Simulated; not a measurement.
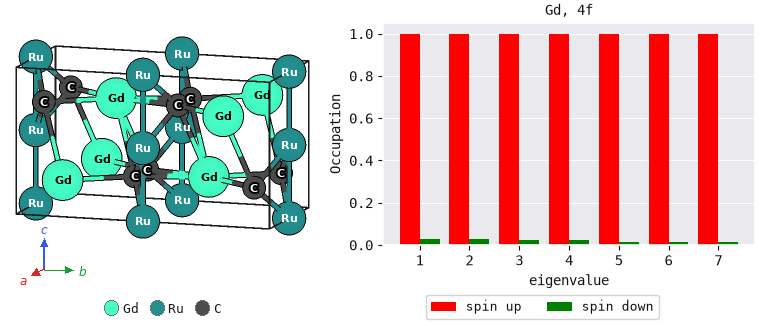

Eigenvalues of the local occupation matrix of the f shell (Löwdin-orthogonalised atomic projectors). The structure is drawn too.

Structure: GdRuC$_{2}$, space group Cmcm (No. 63), 8 atoms in the cell.

DFT PBE, scalar-relativistic, plane waves, PAW, spin-polarised, 4×4×4 k mesh, 420 eV cutoff, Gaussian smearing of 0.1 eV.

Q: What configuration do these occupations show?

A: Counting eigenvalues over 0.6 as filled, Gd has 7 filled f states (f⁷), 7 up and 0 down; the eigenvalues sum to 7.1.

The run may have settled in a state above the lowest, so this need not be the ground state. The k mesh is coarse for this system. Spin-orbit coupling is left out, which matters for Gd. Open shells can settle in several states, and this one need not be the lowest.

Timing: the PBE single point behind this (8 atoms in its input) took 5.8 s (wall time) on 8 threads of AMD EPYC 7R43 (Zen 3), with a peak memory of 0.78 GiB. The host was shared, so the time is rough. The program was a development build.
